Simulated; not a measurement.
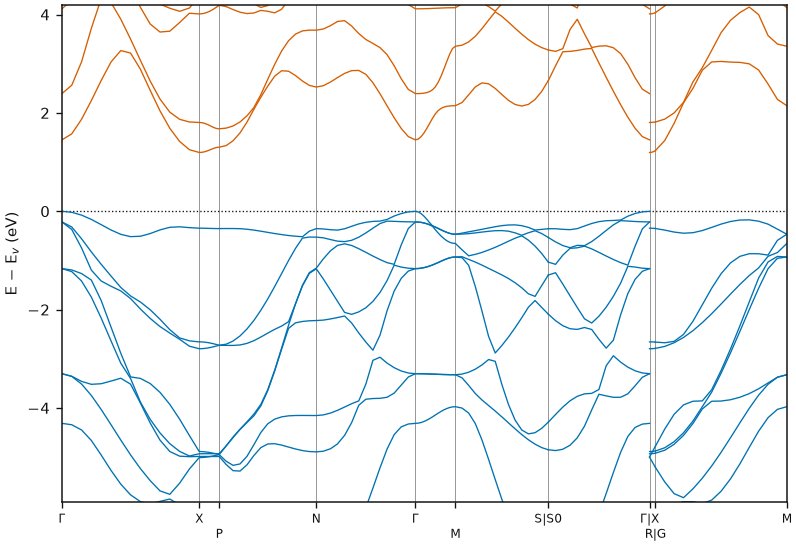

Band structure of Be₃Se₂O, space group I4/mmm, 6 atoms in the cell. Method: DFT PBE, scalar-relativistic, plane waves, PAW, no spin polarisation, 12×12×12 k mesh, 420 eV cutoff. Energies are counted from the top of the valence band.

A semiconductor. The gap along this path is 1.20 eV and indirect, from the valence-band top at Γ to the conduction-band bottom at X; the smallest direct gap is 1.45 eV, at Γ. The top valence level at Γ is a single band, not degenerate (spin aside). The top valence band spans 0.5 eV and the lowest conduction band 2.1 eV. The direct gaps are 1.54 eV at X, 2.61 eV at M and 1.45 eV at Γ.

The structure is an invented one, so it need not be a known or stable phase.

Time and hardware: the PBE single point behind this (6 atoms in its input) needed 2.6 min (wall time) on one thread of Intel Xeon at 2.7 GHz, with a peak memory of 1 GiB. The host was shared, so the time is rough. The program was a development build.
